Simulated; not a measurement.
# Bands by layer and vacuum level of the (111) face of PbO2 (18-atom slab)

How far below the vacuum do the levels of the (111) face of PbO2 (18-atom slab) lie, and where along the normal do they sit? Spin–orbit coupling is left out of the bands unless a step names it.

Method: DFT, LDA, plane-wave PAW, default files, scalar-relativistic.

### 1. The structure

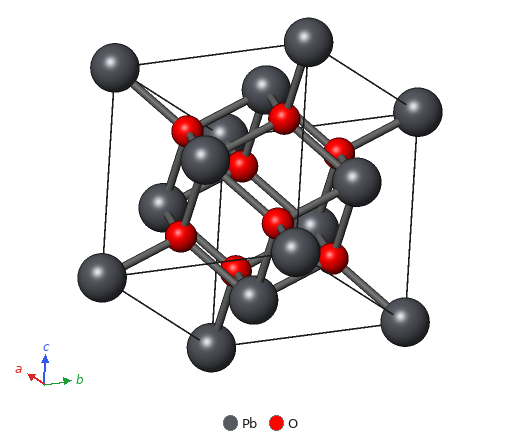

The cell as given, from a free direction (lead dark grey, oxygen red). This picture shows the conventional cell, with its axes. Some periodic images of atoms are drawn too.

### 2. The crystal that the slab is cut from

The crystal itself, as given and without relaxation, is the reference for what the surface changes.

input.yaml reads:

```yaml
crystal:
  lattice:
    - [0.0, 2.701992, 2.701992]
    - [2.701992, 0.0, 2.701992]
    - [2.701992, 2.701992, 0.0]
  atoms:
    - { symbol: Pb, position: [0.0, 0.0, 0.0] }
    - { symbol: O, position: [0.75, 0.75, 0.75] }
    - { symbol: O, position: [0.25, 0.25, 0.25] }
kpoints:
  mp_grid: { grid: [12, 12, 12] }
scf:
  occupations: { method: fermi_dirac, width: 0.05 }
  n_extra_bands: 12
hamiltonian:
  xc: lda
  pseudopotentials: { kind: paw }
output:
  forces: true
  stress: true
  dos:
    projected: true
    de: 0.05
    e_range: [-30, 12]
    nscf_kmesh: { grid: [18, 18, 18] }
```

On the command line:

```sh
> dft run input.yaml --threads 4 --pin off --max-ram 14336MiB --backend cpu --events-out ev --progress --plain --runs-dir out
```

Numbers of over 12 decimals in the logs are rounded to 6 here.

Log:

```text
scf.n_extra_bands = 12 over 13 filled bands (N_el = 26.0): the run solves 25 bands
Engine: dft, aarch64-unknown-linux-gnu
Pseudopotentials: kind: paw
Pseudopotential: Pb, paw, valence charge 14, recommended cutoff 420 eV (normal), Pb.paw
Pseudopotential: O, paw, valence charge 6, recommended cutoff 420 eV (normal), O.paw
Functional definition: SPW92
  exchange = slater_x
  correlation = pw_c
Crystal: 3 atoms, lattice volume = 39.453 Å³
Basis set: ecut = 420 eV, 749 PW (Γ)
Bands: 25, of which v1, the nominal top of the filled ones, is band 13 counted from 1 (12 counted from 0)
Symmetry: 48 space group operations
Space group: Fm-3m (ITA 225), of the structure as read, at distance tolerance 3.4e-5 Å
k-points: 72 of 1728
Non-local potential: Pb, projectors of the file, l = 0: 2, l = 1: 2, l = 2: 2, l = 3: 2
Non-local potential: O, projectors of the file, l = 0: 2, l = 1: 2, l = 2: 1
PAW form: soft (Blöchl's): semilocal exchange-correlation on the pseudo side does not see the compensation charge
PAW frozen core: Pb, regenerated for the run's functional, and the local potential with it (the file was generated under x = pbe(κ = 0.804, μ = 0.219515), c = pbe(β = 0.066725))
PAW frozen core: O, regenerated for the run's functional, and the local potential with it (the file was generated under x = pbe(κ = 0.804, μ = 0.219515), c = pbe(β = 0.066725))
PAW one-centre angular grid: Pb, 590 points (default); XC on 64 Gauss nodes
PAW one-centre angular grid: O, 110 points (default); XC on 64 Gauss nodes
Initial density: superposition of atomic densities (neutral atoms: chi_scale 0, normalization atom), corrected by the library's trained network
Initial wavefunctions: pseudopotential atomic-orbital guess
Functional: x = slater, c = lda
SCF iter   1: F=—  HF=-12710.124450 eV  |F-HF|=—  |Δ(HF+E_count)|=         —  Δρ=1.79e-2  dr2=1.07e-1  ethr=1.77e-3  ⟨swp⟩=6.1  Hψ=9561  notcnv=0  defer=50
preconditioner: auto → Kerker (q_TF=auto, 2.545 Å⁻¹)  [metal: Δε(μ)=0.026 eV  Ē_g=23.989 eV  σ=0.050 eV  W_gap=0.13  n_scr=14 (ndim 8)  ℏωp=30.1 eV  f_vac=0.058  D(μ)=0.60/eV (n_scr^D=0)]
SCF iter   2: F=—  HF=-12710.093153 eV  |F-HF|=—  |Δ(HF+E_count)|=   3.13e-2  Δρ=5.07e-3  dr2=7.65e-3  ethr=4.13e-4  ⟨swp⟩=2.1  Hψ=2769  notcnv=0  defer=485
SCF iter   3: F=—  HF=-12710.090428 eV  |F-HF|=—  |Δ(HF+E_count)|=   2.73e-3  Δρ=2.10e-3  dr2=1.47e-3  ethr=2.94e-5  ⟨swp⟩=2.0  Hψ=2394  notcnv=0  defer=490
SCF iter   4: F=—  HF=-12710.090081 eV  |F-HF|=—  |Δ(HF+E_count)|=   3.47e-4  Δρ=6.34e-4  dr2=1.61e-4  ethr=5.66e-6  ⟨swp⟩=2.2  Hψ=1719  notcnv=0  defer=490
SCF iter   5: F=—  HF=-12710.090085 eV  |F-HF|=—  |Δ(HF+E_count)|=   3.89e-6  Δρ=1.72e-4  dr2=2.13e-5  ethr=6.17e-7  ⟨swp⟩=1.0  Hψ=1314  notcnv=0  defer=490
SCF iter   6: F=—  HF=-12710.090090 eV  |F-HF|=—  |Δ(HF+E_count)|=   4.61e-6  Δρ=6.11e-5  dr2=1.73e-6  ethr=8.18e-8  ⟨swp⟩=2.1  Hψ=1646  notcnv=0  defer=490
SCF iter   7: F=-12710.090091 eV  HF=-12710.090091 eV  |F-HF|=3.54e-8  |Δ(HF+E_count)|=   7.40e-7  Δρ=1.09e-5  dr2=3.13e-8  ethr=3.85e-10  ⟨swp⟩=9.9  Hψ=11656  notcnv=0
SCF 1 converged in 7 iterations: F = -12710.090091 eV  dr2 = 3.13e-8
  greatest PAW one-centre occupation: 0.986 electrons in one spin orbital (limit 2), on the Pb atom at site 0 (counted from 0), in its partial waves of l = 2
NSCF: frozen V_eff on 195 k-points
SCF converged after 7 iterations
Free energy (F): -12710.090091 eV
Harris-Foulkes:  -12710.090091 eV  (|F-HF|=3.54e-8)
Internal energy: -12710.085108 eV  (E = F + TS)
E sigma→0 (E₀):  -12710.087599 eV
Entropy (-TS):   -0.004982 eV (-1.661 meV/atom)
Fermi energy:    9.256990 eV
--- Per-component energies (eV) ---
  E_band       = -14.007602
  E_kinetic    = 635.962303
  E_local      = -1508.813298  (includes V_loc(G=0)·N_el)
  E_nonlocal   = 458.562165
  E_hartree    = 569.893403
  E_xc         = -359.002997
  E_vxc        = -314.097701  (∫ρ·V_xc dr)
  E_paw        = -10406.203553  (= ΣΔE_a)
  E_vpaw       = -425.411254  (= ΣTr[D̂ρ^β])
  E_aug_tail   = 0.004925  (compensation charges beyond the density's cutoff)
  E_ewald      = -2100.604185
  E_core_change = 0.116129  (= ΣΔE_core)
  E_smearing   = -0.004982  (= −TS)
  E_closure    = -0.000000  (closes the sum)
  Σ components = -12710.090091   (vs F -12710.090091, Δ=0.00e0)
--- Forces (eV/Å), atoms counted from 1 ---
  atom   1  Pb     0.00000000    -0.00000000     0.00000000
  atom   2  O      0.00000000     0.00000000     0.00000000
  atom   3  O      0.00000000     0.00000000     0.00000000
  max |Σ_I F_I| component: 3.24e-17 eV/Å
--- Stress (GPa, compression-positive) ---
      -10.164683       0.000000       0.000000
        0.000000     -10.164683       0.000000
        0.000000      -0.000000     -10.164683
  P = ⅓ Tr σ = -10.1647 GPa (-101.647 kbar)
--- Band table (eV; the first three rows and the last of 72) ---
  k-point 0: bands = [... 9 lower, 7.2673, 7.2673, 8.0176, 8.0176, 8.0176, 16.0002, 16.0002, 16.0002, ... 8 higher]
  k-point 1: bands = [... 9 lower, 7.2021, 7.2021, 8.0085, 8.0085, 8.6772, 15.8280, 16.1467, 16.1467, ... 8 higher]
  k-point 2: bands = [... 9 lower, 7.0346, 7.0346, 7.9773, 7.9773, 9.6522, 15.5929, 16.5573, 16.5573, ... 8 higher]
  k-point 71: bands = [... 9 lower, 6.6434, 6.6434, 8.8468, 9.2537, 11.3830, 17.5957, 17.5957, 18.0869, ... 8 higher]
```

Elapsed: 3.6 s, on 4 threads of Arm Neoverse V1, shared host; peak memory 0.36 GiB; 12 s of CPU time.

Numbers from this step:

* free energy: -12710.0901 eV
* energy at zero smearing: -12710.0876 eV
* smearing term TS: 0.004982 eV
* Fermi energy: 9.257 eV
* symmetry operations: 48
* pressure: -10.16 GPa
* zero of energy: Fermi level
* share of occupied states in no projected shell: 0.004 of the occupied states in the window
* DOS at the Fermi level: 0.2926 states/eV/cell

The DOS has structure finer than the step of the table below, so its rows give means over 2.5 eV, whole bins alone (the curve runs from -19.8 to 11.9 eV). Peaks (eV: height): total -17.38: 6.72, -17.07: 5.69, -15.38: 28.0, -14.07: 5.63; O 2p -2.98: 2.49, -0.47: 4.37, 2.12: 1.99; Pb 6s -17.57: 0.198, -8.18: 0.704, 2.12: 1.30; Pb 6p 6.22: 0.835, 8.93: 2.39, 9.72: 1.49, 10.62: 0.829; O 2s -17.38: 3.87, -17.07: 3.43, -14.07: 2.02.

DOS against E, zero at the Fermi level; means over each step; values in states/eV/cell:

```
E (eV)   total     O 2p    Pb 6s    Pb 6p     O 2s    Pb 5d
 -17.5    1.59  0.00940   0.0470    0.156    0.952    0.419
 -15.0    3.93   0.0456  0.00984   0.0343    0.352     3.49
 -12.5  0.0796   2.8e-4   4.7e-5   8.6e-4   0.0340   0.0443
 -10.0       0        0        0        0        0        0
  -7.5   0.652    0.259    0.353   9.7e-4   0.0356  0.00240
  -5.0   0.754    0.514   0.0717    0.128   0.0290  0.00609
  -2.5    1.87     1.56  0.00795    0.219   0.0429   0.0205
   0.0    1.61     1.53   0.0245   0.0139  0.00942   0.0161
   2.5   0.705    0.420    0.260  0.00117  0.00735   7.5e-4
   5.0   0.213   0.0146  0.00844    0.146   0.0274   1.8e-4
   7.5    1.06    0.155  0.00691    0.730   0.0769   9.5e-4
  10.0    1.49    0.196  0.00403    0.869   0.0179   2.8e-4
```

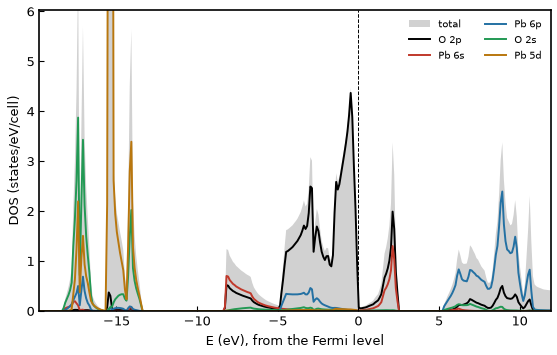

DOS against E. The peaks of deep states run off the scale.

The spectra weight each projected shell by its atomic cross section (Dirac–Hartree–Slater) and angular factor, for linear light with the analyser at 10° from the polarisation. Broadening, on top of any smearing of the DOS itself: a Gaussian of 0.35 eV and a Lorentzian of 0.05 eV plus 0.05 times the binding energy (full widths), Fermi edge at 300 K. Curves are cut 10 eV under the photon energy, above any shell that the free atom's threshold puts out of reach, or at the lower edge of the window: 11.2 eV at 21.2 eV, 19.8 eV at 40.8 eV, 19.8 eV at 1486.7 eV, 19.8 eV at 5950 eV and 19.8 eV at 9251.7 eV. Dipole terms alone, which is rough above 3 keV; no background, satellites or final-state effects.

How the area divides among the shells (%):

```
shell  21.2 eV  40.8 eV  1486.7 eV  5950 eV  9251.7 eV
Pb 6s      1.3      0.0        1.7      4.1        6.6
Pb 6p      5.1      0.6        1.0      2.3        3.2
Pb 5d      0.0     56.5       85.9     88.7       85.4
 O 2s      0.0      4.6       10.4      4.9        4.7
 O 2p     93.6     38.2        1.0      0.1        0.1
```

At this lattice the functional leaves a pressure of -10.2 GPa, which narrows the bands against the functional's own equilibrium. At the Fermi level the DOS is 0.29 states/eV a cell, and on the broadened curves O 2p holds 93 % of the total there.

(Part 1 of 3 ends here.)

[Logs are printed without paths, hosts, clocks, repeated set-up lines and the standing remarks that a program may print on its own settings, such as how far it seeks lower states.]

[Hosts, paths, dates, database ids (printed as entryN), source tags and the programs' standing remarks are cut or masked in the printed files.]

[Maps of the electrostatic potential energy from the program leave out the sawtooth potential of an applied field or a dipole correction, so their vacuum need not be flat; work functions include it.]
